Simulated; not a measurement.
# Magnetic orders of BiFeO₃

BiFeO₃ in the trigonal space group R3̄m; a = 5.569 Å and c = 6.893 Å. Several collinear patterns were run to self-consistency, and a Heisenberg model was made from the exchange couplings of one of them. Level: LDA+U, with U = 4.5 eV on Fe d.

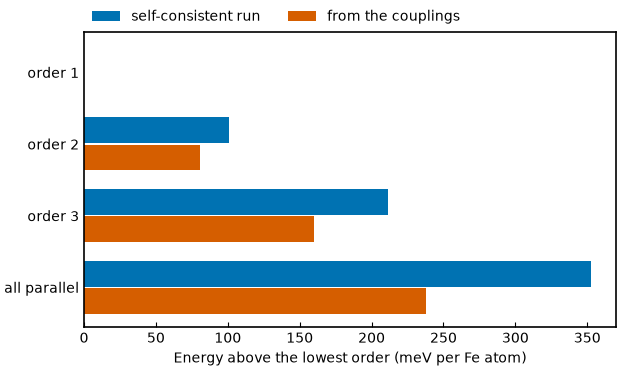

The table tells how many Fe neighbours at a given distance are antiparallel, for the strongest couplings that tell these orders apart (J in meV). Turning one neighbour from parallel to antiparallel adds 2J to the energy per atom.

| order | of 6 at 3.95 Å (J = −19.4) | of 12 at 8.81 Å (J = −0.08) | self-consistent (meV) | from couplings (meV) |
| --- | --- | --- | --- | --- |
| order 1 | 6 | 12 | 0.00 | 0.00 |
| order 2 | 4 | 8 | 101.0 | 80.4 |
| order 3 | 2 | 4 | 211.5 | 159.7 |
| all parallel | 0 | 0 | 352.3 | 237.7 |

Of the four collinear orders, order 1 is lowest, 101.0 meV under order 2. By the couplings that comes mainly from the neighbours at 3.95 Å, of which 6 point the other way in order 1 and 4 in order 2. The parallel order costs the most, 352.3 meV. Other patterns weren't tried. The couplings, taken from small rotations in the lowest state, give these energies only roughly: they are off by up to 114.5 meV. This is the order of the calculation; it isn't set against experiment here.

Run times and hardware (LDA+U, spin-polarised, FeBiO3, cutoff 420 eV), all on 4 threads of Arm Neoverse V1, shared host:

| run | atoms | k-mesh | wall time |
| --- | --- | --- | --- |
| SCF | 5 | 8×8×8 | 6.1 s |
| SCF | 10 | 4×8×8 | 6.5 s |
| SCF | 10 | 8×4×8 | 22 s |
| SCF | 10 | 8×8×4 | 17 s |
| SCF, exchange couplings and bands, from a saved state | 10 | 4×8×8 | 7.7 min |

Each time is that of one step. Some steps read the files of earlier runs, which need not all be listed here.
